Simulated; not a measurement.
**AlH4 (doublet): PBE0, B3LYP over a scan of the distance H2–H3, 6-31G**

Aim: run AlH4 (doublet) with these functionals over a scan of the distance H2–H3, and hold them against the top wave-function level at the same points.

Program: an electronic-structure code, Gaussian basis. Level of theory: 6-31G, all electrons in the functionals. These are calculated values, not measurements.

To be run: PBE0, B3LYP, at 0.604 Å; 0.698 Å; 0.766 Å; 0.846 Å; 0.944 Å; 1.046 Å; 1.232 Å; 1.391 Å; 1.722 Å; 2.077 Å; 2.562 Å.

27 further runs of the same task are left out: 8 for a known fault of the program, 4 for a mislabelled method, 10 that didn't finish, 5 set aside as unsound or not needed.

## (1) The geometry

The geometry derives from a PBE0/def2-TZVP stationary point (not a proven minimum). One bond is set to the value named and the two fragments are kept rigid.

5 atoms, charge 0, spin multiplicity 2.

Atoms are counted from 1 here; the program's logs count them from 0.

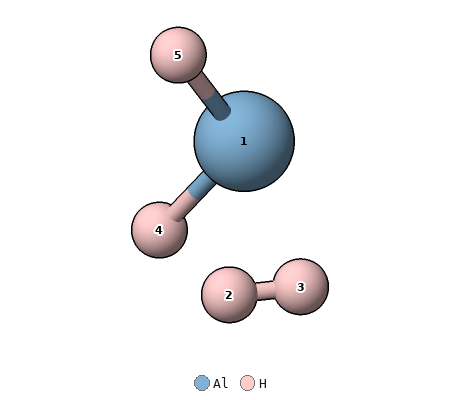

The structure; aluminium light blue, hydrogen pink; atoms are numbered from 1 in the order of the file.

As a file:

```xyz
5

Al   -0.05987    0.00015   -0.13277
H     0.44872    0.00180    1.98577
H    -0.31707   -0.00891    1.95639
H     0.73330    1.38331   -0.18880
H     0.73761   -1.38013   -0.19929
```

No dispersion term is added. B3LYP takes the VWN-RPA correlation.

The geometry shown and the zero of energy belong to the point 0.766 Å. The yardstick, FCI, and other wave-function levels (R restricted, U unrestricted, valence and pair active spaces) come from earlier runs.

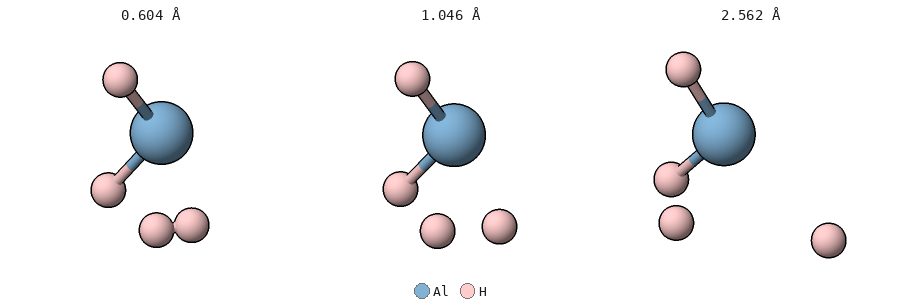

Three points of the scan; sticks are drawn by distance.

## (2) PBE0, 0.604 Å

in.yaml

```yaml
crystal:
  periodic: [false, false, false]
  atoms:
    - {symbol: Al, position_ang: [-0.065141, 0.000073, -0.132971]}
    - {symbol: H, position_ang: [0.443448, 0.001728, 1.985569]}
    - {symbol: H, position_ang: [-0.160049, -0.006711, 1.962413]}
    - {symbol: H, position_ang: [0.728027, 1.383236, -0.189000]}
    - {symbol: H, position_ang: [0.732338, -1.380203, -0.199493]}
basis:
  gaussian: {orbitals: 6-31G}
magnetization: {spin_polarized: true, initial_magnetization: 1}
hamiltonian: {xc: {name: PBE0}}
output: {forces: true, orbitals: {seedname: orbitals}}
```

The run is started by

```
$ dft run in.yaml --threads 1 --pin off --events-out ev --progress --plain --max-ram 2393MiB
```

Log:

```text
Functional definition: PBE0
  name "PBE0"
  cite "Adamo & Barone, J. Chem. Phys. 110, 6158 (1999) doi:10.1063/1.478522"
  cite "Perdew, Burke & Ernzerhof, Phys. Rev. Lett. 77, 3865 (1996) doi:10.1103/PhysRevLett.77.3865"
  parent pbe
  parameter a = 0.25
  parameter kappa = 0.804
  parameter beta = 0.06672455060314922
  exchange = (1 - a)*pbe_x(kappa = kappa, mu = beta*pi^2/3) + a*exact_x
  correlation = pbe_c(beta = beta)
266 factors; integrals over basis functions are off by at most 1.3e-3 eV
mean field evaluation 1: about -6654.2125 eV, gradient 5.6e0 eV
mean field evaluation 2: about -6654.4848 eV, gradient 1.9e0 eV
mean field evaluation 4: about -6654.5230 eV, gradient 3.1e-1 eV
mean field evaluation 8: about -6654.6052 eV, gradient 3.7e-2 eV
mean field -6654.60522035 eV, -244.5522311946 hartree, gradient 2.1e-5 eV, S^2 0.750495; 0 other end points of the search recorded, 0 dependent functions left out
the calculation of the forces begins
reference -6654.60525251 eV, -244.5522323764 hartree; 9, 8 occupied and 12, 13 virtual orbitals, 266 factors
Total energy: -6654.60525251 eV, -244.5522323764 hartree
Atom 0 at    -0.065141     0.000073    -0.132971 Å, force    -0.384723     0.001113    -0.413550 eV/Å
Atom 1 at     0.443448     0.001728     1.985569 Å, force     8.708759     0.120427     0.524238 eV/Å
Atom 2 at    -0.160049    -0.006711     1.962413 Å, force    -8.665459    -0.122593    -0.104319 eV/Å
Atom 3 at     0.728027     1.383236    -0.189000 Å, force     0.170332     0.250124    -0.003460 eV/Å
Atom 4 at     0.732338    -1.380203    -0.199493 Å, force     0.171091    -0.249072    -0.002910 eV/Å
Dipole moment:    -0.072154    -0.000637     0.206886 e Å
```

Run time: 0.87 s. Hardware: 1 thread of Arm Neoverse V1, shared host.

From the report: ⟨S²⟩ of the determinant 0.750 (pure doublet: 0.75).

## (3) PBE0, 0.698 Å

in.yaml

```yaml
crystal:
  periodic: [false, false, false]
  atoms:
    - {symbol: Al, position_ang: [-0.062089, 0.000116, -0.132854]}
    - {symbol: H, position_ang: [0.446500, 0.001771, 1.985686]}
    - {symbol: H, position_ang: [-0.250918, -0.007981, 1.958927]}
    - {symbol: H, position_ang: [0.731079, 1.383279, -0.188883]}
    - {symbol: H, position_ang: [0.735390, -1.380160, -0.199376]}
basis:
  gaussian: {orbitals: 6-31G}
magnetization: {spin_polarized: true, initial_magnetization: 1}
hamiltonian: {xc: {name: PBE0}}
output: {orbitals: {seedname: orbitals}}
```

The command is unchanged.

Log:

```text
Functional definition: PBE0
  name "PBE0"
  cite "Adamo & Barone, J. Chem. Phys. 110, 6158 (1999) doi:10.1063/1.478522"
  cite "Perdew, Burke & Ernzerhof, Phys. Rev. Lett. 77, 3865 (1996) doi:10.1103/PhysRevLett.77.3865"
  parent pbe
  parameter a = 0.25
  parameter kappa = 0.804
  parameter beta = 0.06672455060314922
  exchange = (1 - a)*pbe_x(kappa = kappa, mu = beta*pi^2/3) + a*exact_x
  correlation = pbe_c(beta = beta)
266 factors; integrals over basis functions are off by at most 1.2e-3 eV
mean field evaluation 1: about -6654.7336 eV, gradient 5.4e0 eV
mean field evaluation 2: about -6654.9906 eV, gradient 1.9e0 eV
mean field evaluation 4: about -6655.0293 eV, gradient 3.1e-1 eV
mean field evaluation 8: about -6655.0949 eV, gradient 3.3e-2 eV
mean field evaluation 16: about -6655.0949 eV, gradient 2.6e-5 eV
mean field -6655.09490979 eV, -244.5702269495 hartree, gradient 2.6e-5 eV, S^2 0.750549; 0 other end points of the search recorded, 0 dependent functions left out
reference -6655.09494210 eV, -244.5702281368 hartree; 9, 8 occupied and 12, 13 virtual orbitals, 266 factors
Total energy: -6655.09494210 eV, -244.5702281368 hartree
```

Wall time 0.78 s (1 thread of Arm Neoverse V1, shared host).

From the report: ⟨S²⟩ of the determinant 0.751 (pure doublet: 0.75).

## (4) PBE0, 0.766 Å

in.yaml

```yaml
crystal:
  periodic: [false, false, false]
  atoms:
    - {symbol: Al, position_ang: [-0.059867, 0.000147, -0.132768]}
    - {symbol: H, position_ang: [0.448722, 0.001802, 1.985772]}
    - {symbol: H, position_ang: [-0.317066, -0.008906, 1.956389]}
    - {symbol: H, position_ang: [0.733301, 1.383310, -0.188797]}
    - {symbol: H, position_ang: [0.737612, -1.380129, -0.199290]}
basis:
  gaussian: {orbitals: 6-31G}
magnetization: {spin_polarized: true, initial_magnetization: 1}
hamiltonian: {xc: {name: PBE0}}
output: {orbitals: {seedname: orbitals}}
```

The command is unchanged.

Log:

```text
Functional definition: PBE0
  name "PBE0"
  cite "Adamo & Barone, J. Chem. Phys. 110, 6158 (1999) doi:10.1063/1.478522"
  cite "Perdew, Burke & Ernzerhof, Phys. Rev. Lett. 77, 3865 (1996) doi:10.1103/PhysRevLett.77.3865"
  parent pbe
  parameter a = 0.25
  parameter kappa = 0.804
  parameter beta = 0.06672455060314922
  exchange = (1 - a)*pbe_x(kappa = kappa, mu = beta*pi^2/3) + a*exact_x
  correlation = pbe_c(beta = beta)
266 factors; integrals over basis functions are off by at most 1.1e-3 eV
mean field evaluation 1: about -6654.8126 eV, gradient 5.3e0 eV
mean field evaluation 2: about -6655.0663 eV, gradient 1.9e0 eV
mean field evaluation 4: about -6655.1061 eV, gradient 3.1e-1 eV
mean field evaluation 8: about -6655.1636 eV, gradient 3.1e-2 eV
mean field -6655.16362529 eV, -244.5727521975 hartree, gradient 3.3e-5 eV, S^2 0.750612; 0 other end points of the search recorded, 0 dependent functions left out
reference -6655.16365767 eV, -244.5727533875 hartree; 9, 8 occupied and 12, 13 virtual orbitals, 266 factors
Total energy: -6655.16365767 eV, -244.5727533875 hartree
```

Wall time 0.72 s (1 thread of Arm Neoverse V1, shared host).

From the report: ⟨S²⟩ of the determinant 0.751 (pure doublet: 0.75).

## (5) PBE0, 0.846 Å

in.yaml

```yaml
crystal:
  periodic: [false, false, false]
  atoms:
    - {symbol: Al, position_ang: [-0.057283, 0.000183, -0.132669]}
    - {symbol: H, position_ang: [0.451306, 0.001838, 1.985871]}
    - {symbol: H, position_ang: [-0.393989, -0.009982, 1.953437]}
    - {symbol: H, position_ang: [0.735885, 1.383346, -0.188698]}
    - {symbol: H, position_ang: [0.740196, -1.380093, -0.199191]}
basis:
  gaussian: {orbitals: 6-31G}
magnetization: {spin_polarized: true, initial_magnetization: 1}
hamiltonian: {xc: {name: PBE0}}
output: {forces: true, orbitals: {seedname: orbitals}}
```

The command is unchanged.

Log, shortened:

```text
Functional definition: PBE0
  name "PBE0"
  cite "Adamo & Barone, J. Chem. Phys. 110, 6158 (1999) doi:10.1063/1.478522"
  cite "Perdew, Burke & Ernzerhof, Phys. Rev. Lett. 77, 3865 (1996) doi:10.1103/PhysRevLett.77.3865"
  parent pbe
[...]
266 factors; integrals over basis functions are off by at most 9.8e-4 eV
[...]
mean field -6655.06895758 eV, -244.5692732234 hartree, gradient 4.6e-5 eV, S^2 0.750732; 0 other end points of the search recorded, 0 dependent functions left out
[...]
reference -6655.06899002 eV, -244.5692744153 hartree; 9, 8 occupied and 12, 13 virtual orbitals, 266 factors
Total energy: -6655.06899002 eV, -244.5692744153 hartree
Atom 0 at    -0.057283     0.000183    -0.132669 Å, force    -0.288402    -0.001050    -0.183453 eV/Å
Atom 1 at     0.451306     0.001838     1.985871 Å, force    -1.960892    -0.029048     0.089600 eV/Å
Atom 2 at    -0.393989    -0.009982     1.953437 Å, force     2.002782     0.028906     0.098536 eV/Å
Atom 3 at     0.735885     1.383346    -0.188698 Å, force     0.122765     0.243817    -0.001581 eV/Å
Atom 4 at     0.740196    -1.380093    -0.199191 Å, force     0.123748    -0.242624    -0.003101 eV/Å
Dipole moment:    -0.096515    -0.000568     0.205906 e Å
```

It took 0.9 s on 1 thread of Arm Neoverse V1, shared host.

From the report: ⟨S²⟩ of the determinant 0.751 (pure doublet: 0.75).

From 0.766 Å: +0.095 eV.

## (6) PBE0, 0.944 Å

in.yaml

```yaml
crystal:
  periodic: [false, false, false]
  atoms:
    - {symbol: Al, position_ang: [-0.054100, 0.000227, -0.132547]}
    - {symbol: H, position_ang: [0.454489, 0.001882, 1.985993]}
    - {symbol: H, position_ang: [-0.488725, -0.011307, 1.949802]}
    - {symbol: H, position_ang: [0.739068, 1.383390, -0.188576]}
    - {symbol: H, position_ang: [0.743379, -1.380049, -0.199069]}
basis:
  gaussian: {orbitals: 6-31G}
magnetization: {spin_polarized: true, initial_magnetization: 1}
hamiltonian: {xc: {name: PBE0}}
output: {orbitals: {seedname: orbitals}}
```

The command is unchanged.

Log:

```text
Functional definition: PBE0
  name "PBE0"
  cite "Adamo & Barone, J. Chem. Phys. 110, 6158 (1999) doi:10.1063/1.478522"
  cite "Perdew, Burke & Ernzerhof, Phys. Rev. Lett. 77, 3865 (1996) doi:10.1103/PhysRevLett.77.3865"
  parent pbe
  parameter a = 0.25
  parameter kappa = 0.804
  parameter beta = 0.06672455060314922
  exchange = (1 - a)*pbe_x(kappa = kappa, mu = beta*pi^2/3) + a*exact_x
  correlation = pbe_c(beta = beta)
266 factors; integrals over basis functions are off by at most 8.4e-4 eV
mean field evaluation 1: about -6654.4648 eV, gradient 5.4e0 eV
mean field evaluation 2: about -6654.7227 eV, gradient 2.1e0 eV
mean field evaluation 4: about -6654.7682 eV, gradient 3.2e-1 eV
mean field evaluation 8: about -6654.8106 eV, gradient 3.0e-2 eV
mean field evaluation 16: about -6654.8106 eV, gradient 4.9e-5 eV
mean field -6654.81062484 eV, -244.5597796703 hartree, gradient 4.9e-5 eV, S^2 0.751009; 0 other end points of the search recorded, 0 dependent functions left out
reference -6654.81065729 eV, -244.5597808628 hartree; 9, 8 occupied and 12, 13 virtual orbitals, 266 factors
Total energy: -6654.81065729 eV, -244.5597808628 hartree
```

Wall time 0.78 s (1 thread of Arm Neoverse V1, shared host).

From the report: ⟨S²⟩ of the determinant 0.751 (pure doublet: 0.75).

From 0.766 Å: +0.353 eV.

The fields below are evaluated on a grid from the run's orbitals.

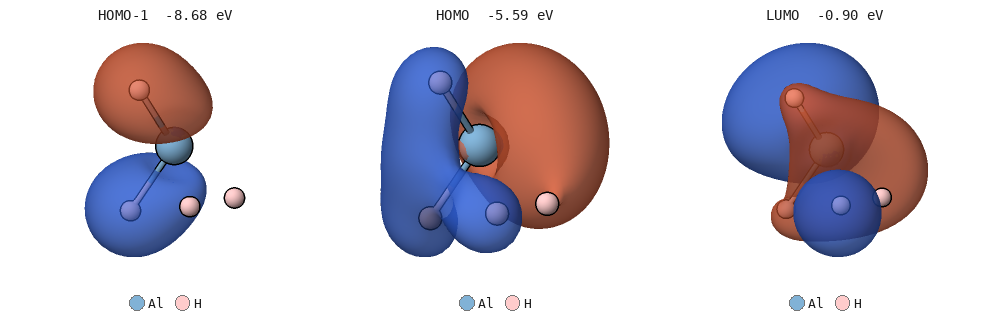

PBE0/6-31G orbitals (alpha spin) near the gap, drawn at the value that encloses 70 % of each; the two colours are the two signs.

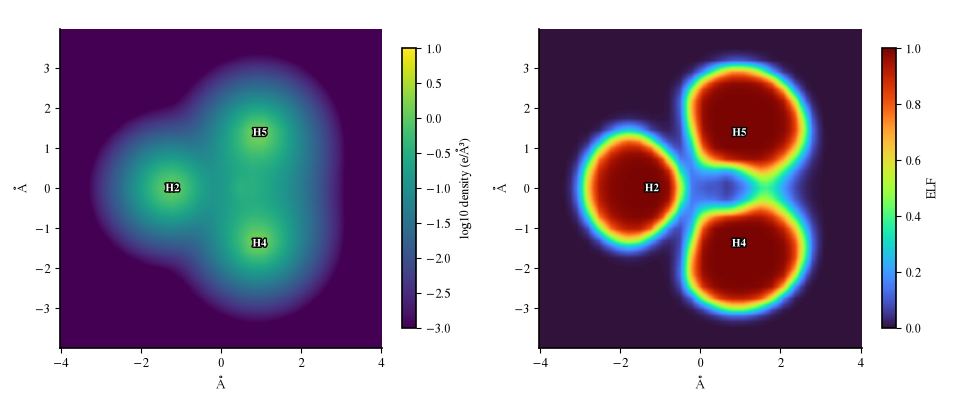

Density (left) and ELF (right) in a plane through or near 3 of the atoms.

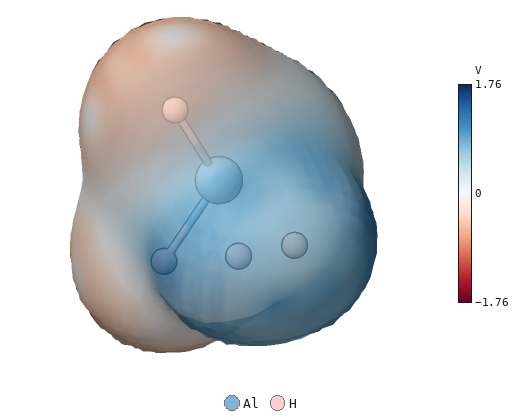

Electrostatic potential on the surface of density 0.002 e/bohr³; red is low, blue high. It runs from -0.55 to 1.76 V.

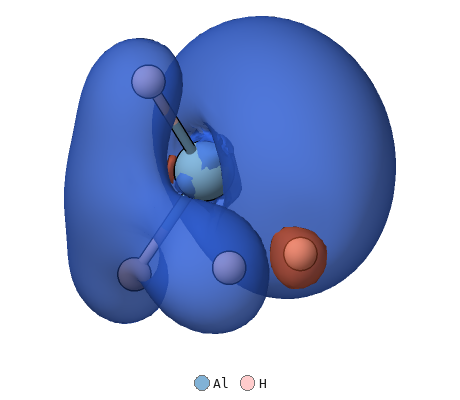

Spin density at ±0.01 e/Å³ (alpha excess blue, beta excess red).

## (7) PBE0, 1.046 Å

in.yaml

```yaml
crystal:
  periodic: [false, false, false]
  atoms:
    - {symbol: Al, position_ang: [-0.050788, 0.000274, -0.132420]}
    - {symbol: H, position_ang: [0.457801, 0.001929, 1.986120]}
    - {symbol: H, position_ang: [-0.587328, -0.012685, 1.946019]}
    - {symbol: H, position_ang: [0.742380, 1.383437, -0.188449]}
    - {symbol: H, position_ang: [0.746691, -1.380002, -0.198942]}
basis:
  gaussian: {orbitals: 6-31G}
magnetization: {spin_polarized: true, initial_magnetization: 1}
hamiltonian: {xc: {name: PBE0}}
output: {orbitals: {seedname: orbitals}}
```

The command is unchanged.

Log:

```text
Functional definition: PBE0
  name "PBE0"
  cite "Adamo & Barone, J. Chem. Phys. 110, 6158 (1999) doi:10.1063/1.478522"
  cite "Perdew, Burke & Ernzerhof, Phys. Rev. Lett. 77, 3865 (1996) doi:10.1103/PhysRevLett.77.3865"
  parent pbe
  parameter a = 0.25
  parameter kappa = 0.804
  parameter beta = 0.06672455060314922
  exchange = (1 - a)*pbe_x(kappa = kappa, mu = beta*pi^2/3) + a*exact_x
  correlation = pbe_c(beta = beta)
266 factors; integrals over basis functions are off by at most 7.7e-4 eV
mean field evaluation 1: about -6654.1209 eV, gradient 5.4e0 eV
mean field evaluation 2: about -6654.3792 eV, gradient 2.2e0 eV
mean field evaluation 4: about -6654.4304 eV, gradient 3.5e-1 eV
mean field evaluation 8: about -6654.4695 eV, gradient 3.8e-2 eV
mean field evaluation 16: about -6654.4695 eV, gradient 1.5e-5 eV
mean field -6654.46951724 eV, -244.5472441970 hartree, gradient 1.7e-5 eV, S^2 0.751592; 0 other end points of the search recorded, 0 dependent functions left out
reference -6654.46954964 eV, -244.5472453878 hartree; 9, 8 occupied and 12, 13 virtual orbitals, 266 factors
Total energy: -6654.46954964 eV, -244.5472453878 hartree
```

It took 0.78 s on 1 thread of Arm Neoverse V1, shared host.

From the report: ⟨S²⟩ of the determinant 0.752 (pure doublet: 0.75).

From 0.766 Å: +0.694 eV.

## (8) PBE0, 1.232 Å

in.yaml

```yaml
crystal:
  periodic: [false, false, false]
  atoms:
    - {symbol: Al, position_ang: [-0.044748, 0.000358, -0.132188]}
    - {symbol: H, position_ang: [0.463841, 0.002013, 1.986352]}
    - {symbol: H, position_ang: [-0.767133, -0.015200, 1.939120]}
    - {symbol: H, position_ang: [0.748420, 1.383521, -0.188217]}
    - {symbol: H, position_ang: [0.752731, -1.379918, -0.198710]}
basis:
  gaussian: {orbitals: 6-31G}
magnetization: {spin_polarized: true, initial_magnetization: 1}
hamiltonian: {xc: {name: PBE0}}
output: {orbitals: {seedname: orbitals}}
```

The command is unchanged.

Log:

```text
Functional definition: PBE0
  name "PBE0"
  cite "Adamo & Barone, J. Chem. Phys. 110, 6158 (1999) doi:10.1063/1.478522"
  cite "Perdew, Burke & Ernzerhof, Phys. Rev. Lett. 77, 3865 (1996) doi:10.1103/PhysRevLett.77.3865"
  parent pbe
  parameter a = 0.25
  parameter kappa = 0.804
  parameter beta = 0.06672455060314922
  exchange = (1 - a)*pbe_x(kappa = kappa, mu = beta*pi^2/3) + a*exact_x
  correlation = pbe_c(beta = beta)
266 factors; integrals over basis functions are off by at most 7.4e-4 eV
mean field evaluation 1: about -6653.4879 eV, gradient 5.4e0 eV
mean field evaluation 2: about -6653.7304 eV, gradient 2.5e0 eV
mean field evaluation 4: about -6653.7981 eV, gradient 4.4e-1 eV
mean field evaluation 8: about -6653.8362 eV, gradient 6.9e-2 eV
mean field evaluation 16: about -6653.8364 eV, gradient 2.0e-4 eV
mean field -6653.83640458 eV, -244.5239777361 hartree, gradient 4.3e-5 eV, S^2 0.754181; 0 other end points of the search recorded, 0 dependent functions left out
reference -6653.83643663 eV, -244.5239789137 hartree; 9, 8 occupied and 12, 13 virtual orbitals, 266 factors
Total energy: -6653.83643663 eV, -244.5239789137 hartree
```

Run time: 0.84 s. Hardware: 1 thread of Arm Neoverse V1, shared host.

From the report: ⟨S²⟩ of the determinant 0.754 (pure doublet: 0.75).

From 0.766 Å: +1.327 eV.

## (9) PBE0, 1.391 Å

in.yaml

```yaml
crystal:
  periodic: [false, false, false]
  atoms:
    - {symbol: Al, position_ang: [-0.039585, 0.000430, -0.131990]}
    - {symbol: H, position_ang: [0.469004, 0.002085, 1.986550]}
    - {symbol: H, position_ang: [-0.920837, -0.017349, 1.933222]}
    - {symbol: H, position_ang: [0.753583, 1.383593, -0.188019]}
    - {symbol: H, position_ang: [0.757894, -1.379846, -0.198512]}
basis:
  gaussian: {orbitals: 6-31G}
magnetization: {spin_polarized: true, initial_magnetization: 1}
hamiltonian: {xc: {name: PBE0}}
output: {forces: true, orbitals: {seedname: orbitals}}
```

Same command.

Log, shortened:

```text
Functional definition: PBE0
  name "PBE0"
  cite "Adamo & Barone, J. Chem. Phys. 110, 6158 (1999) doi:10.1063/1.478522"
  cite "Perdew, Burke & Ernzerhof, Phys. Rev. Lett. 77, 3865 (1996) doi:10.1103/PhysRevLett.77.3865"
  parent pbe
[...]
266 factors; integrals over basis functions are off by at most 6.2e-4 eV
[...]
mean field -6653.37376183 eV, -244.5069759285 hartree, gradient 5.3e-5 eV, S^2 0.758274; 0 other end points of the search recorded, 0 dependent functions left out
[...]
reference -6653.37379330 eV, -244.5069770852 hartree; 9, 8 occupied and 12, 13 virtual orbitals, 266 factors
Total energy: -6653.37379330 eV, -244.5069770852 hartree
Atom 0 at    -0.039585     0.000430    -0.131990 Å, force     0.020009    -0.015495     1.586683 eV/Å
Atom 1 at     0.469004     0.002085     1.986550 Å, force    -2.368832    -0.035864    -0.289595 eV/Å
Atom 2 at    -0.920837    -0.017349     1.933222 Å, force     2.657378     0.047380    -0.994512 eV/Å
Atom 3 at     0.753583     1.383593    -0.188019 Å, force    -0.156588     0.272257    -0.148503 eV/Å
Atom 4 at     0.757894    -1.379846    -0.198512 Å, force    -0.151968    -0.268279    -0.154074 eV/Å
Dipole moment:    -0.175340     0.001267    -0.086276 e Å
```

Run time: 0.96 s. Hardware: 1 thread of Arm Neoverse V1, shared host.

From the report: ⟨S²⟩ of the determinant 0.758 (pure doublet: 0.75).

From 0.766 Å: +1.790 eV.

## (10) PBE0, 1.722 Å

in.yaml

```yaml
crystal:
  periodic: [false, false, false]
  atoms:
    - {symbol: Al, position_ang: [-0.028836, 0.000581, -0.131578]}
    - {symbol: H, position_ang: [0.479753, 0.002236, 1.986962]}
    - {symbol: H, position_ang: [-1.240813, -0.021823, 1.920945]}
    - {symbol: H, position_ang: [0.764332, 1.383744, -0.187607]}
    - {symbol: H, position_ang: [0.768643, -1.379695, -0.198100]}
basis:
  gaussian: {orbitals: 6-31G}
magnetization: {spin_polarized: true, initial_magnetization: 1}
hamiltonian: {xc: {name: PBE0}}
output: {orbitals: {seedname: orbitals}}
```

Same command.

Log:

```text
Functional definition: PBE0
  name "PBE0"
  cite "Adamo & Barone, J. Chem. Phys. 110, 6158 (1999) doi:10.1063/1.478522"
  cite "Perdew, Burke & Ernzerhof, Phys. Rev. Lett. 77, 3865 (1996) doi:10.1103/PhysRevLett.77.3865"
  parent pbe
  parameter a = 0.25
  parameter kappa = 0.804
  parameter beta = 0.06672455060314922
  exchange = (1 - a)*pbe_x(kappa = kappa, mu = beta*pi^2/3) + a*exact_x
  correlation = pbe_c(beta = beta)
266 factors; integrals over basis functions are off by at most 2.0e-4 eV
mean field evaluation 1: about -6652.2330 eV, gradient 5.9e0 eV
mean field evaluation 2: about -6652.4075 eV, gradient 4.4e0 eV
mean field evaluation 4: about -6652.6687 eV, gradient 3.3e-1 eV
mean field evaluation 8: about -6652.6754 eV, gradient 6.4e-2 eV
mean field evaluation 16: about -6652.6758 eV, gradient 3.1e-5 eV
mean field -6652.67580010 eV, -244.4813263082 hartree, gradient 3.0e-5 eV, S^2 0.763452; 2 other end points of the search recorded, 0 dependent functions left out
reference -6652.67583064 eV, -244.4813274305 hartree; 9, 8 occupied and 12, 13 virtual orbitals, 266 factors
Total energy: -6652.67583064 eV, -244.4813274305 hartree
```

Wall time 0.78 s (1 thread of Arm Neoverse V1, shared host).

From the report: ⟨S²⟩ of the determinant 0.763 (pure doublet: 0.75).

From 0.766 Å: +2.488 eV.

## (11) PBE0, 2.077 Å

in.yaml

```yaml
crystal:
  periodic: [false, false, false]
  atoms:
    - {symbol: Al, position_ang: [-0.017308, 0.000742, -0.131135]}
    - {symbol: H, position_ang: [0.491281, 0.002397, 1.987405]}
    - {symbol: H, position_ang: [-1.583989, -0.026622, 1.907777]}
    - {symbol: H, position_ang: [0.775860, 1.383905, -0.187164]}
    - {symbol: H, position_ang: [0.780171, -1.379534, -0.197657]}
basis:
  gaussian: {orbitals: 6-31G}
magnetization: {spin_polarized: true, initial_magnetization: 1}
hamiltonian: {xc: {name: PBE0}}
output: {forces: true, orbitals: {seedname: orbitals}}
```

Launched as before.

Log, shortened:

```text
Functional definition: PBE0
  name "PBE0"
  cite "Adamo & Barone, J. Chem. Phys. 110, 6158 (1999) doi:10.1063/1.478522"
  cite "Perdew, Burke & Ernzerhof, Phys. Rev. Lett. 77, 3865 (1996) doi:10.1103/PhysRevLett.77.3865"
  parent pbe
[...]
267 factors; integrals over basis functions are off by at most 1.5e-4 eV
[...]
mean field -6652.15356206 eV, -244.4621344142 hartree, gradient 4.6e-5 eV, S^2 0.772507; 2 other end points of the search recorded, 0 dependent functions left out
[...]
reference -6652.15359261 eV, -244.4621355367 hartree; 9, 8 occupied and 12, 13 virtual orbitals, 267 factors
Total energy: -6652.15359261 eV, -244.4621355367 hartree
Atom 0 at    -0.017308     0.000742    -0.131135 Å, force     0.371884    -0.026120     3.296933 eV/Å
Atom 1 at     0.491281     0.002397     1.987405 Å, force    -0.819784    -0.011149    -0.759481 eV/Å
Atom 2 at    -1.583989    -0.026622     1.907777 Å, force     1.312350     0.029456    -1.437899 eV/Å
Atom 3 at     0.775860     1.383905    -0.187164 Å, force    -0.435355     0.365763    -0.548599 eV/Å
Atom 4 at     0.780171    -1.379534    -0.197657 Å, force    -0.429095    -0.357949    -0.550954 eV/Å
Dipole moment:    -0.132148     0.004630    -0.508659 e Å
```

Run time: 0.99 s. Hardware: 1 thread of Arm Neoverse V1, shared host.

From the report: ⟨S²⟩ of the determinant 0.773 (pure doublet: 0.75).

From 0.766 Å: +3.010 eV.

(Continued in part 2 of 2.)
